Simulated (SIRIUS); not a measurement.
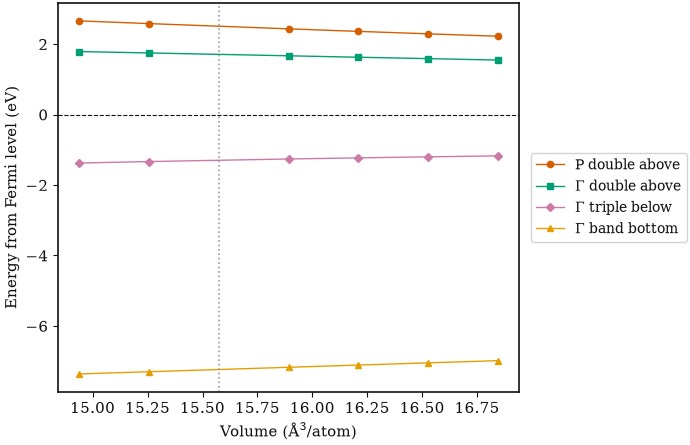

Levels at named k points against volume, from the Fermi level of each run. Each is named by its point, its degeneracy (spin aside) and its side of the Fermi level at the middle volume, where it is the nearest level on that side; the band bottom is the lowest valence level above the core-like shells. One run is left out (dotted line).

System: bcc Mo, space group Im-3m, 1 atom in the primitive cell. The cell is scaled at fixed shape and fractional positions; at the middle volume, cubic a = 3.168 Å. SIRIUS 7.12.0; AM05, all-electron FP-LAPW, no spin polarisation, no spin-orbit coupling, 12×12×12 k mesh, Fermi-Dirac smearing of 0.05 eV.

```
       volume  P double above (eV)  Γ double above (eV)  Γ triple below (eV)  Γ band bottom (eV)
14.94 Å³/atom                 2.66                 1.79                −1.38               −7.36
15.26 Å³/atom                 2.58                 1.75                −1.33               −7.30
15.89 Å³/atom                 2.43                 1.67                −1.26               −7.17
16.21 Å³/atom                 2.36                 1.63                −1.23               −7.11
16.53 Å³/atom                 2.29                 1.59                −1.20               −7.05
16.85 Å³/atom                 2.22                 1.55                −1.17               −6.98
```

Question: Estimate the levels at 15.57 Å³/atom.

Answer: Fits against the logarithm of the volume give +2.51 eV for P double above, +1.71 eV for Γ double above, −1.30 eV for Γ triple below and −7.23 eV for Γ band bottom. The run gives +2.51, +1.71, −1.30 and −7.24 eV; the largest miss is under 0.01 eV.

Question: How does the occupied bandwidth scale with volume?

Answer: The Fermi level lies 7.36 eV above the band bottom at the smallest volume and 6.98 eV at the largest, a power law of about V^−0.44.

The Fermi level is that of this mesh and smearing.

Time and hardware: 7 timed runs behind this (AM05 equation of state) took 22 s of wall time each, on one thread of Arm Neoverse V1. The hosts were shared with other jobs.
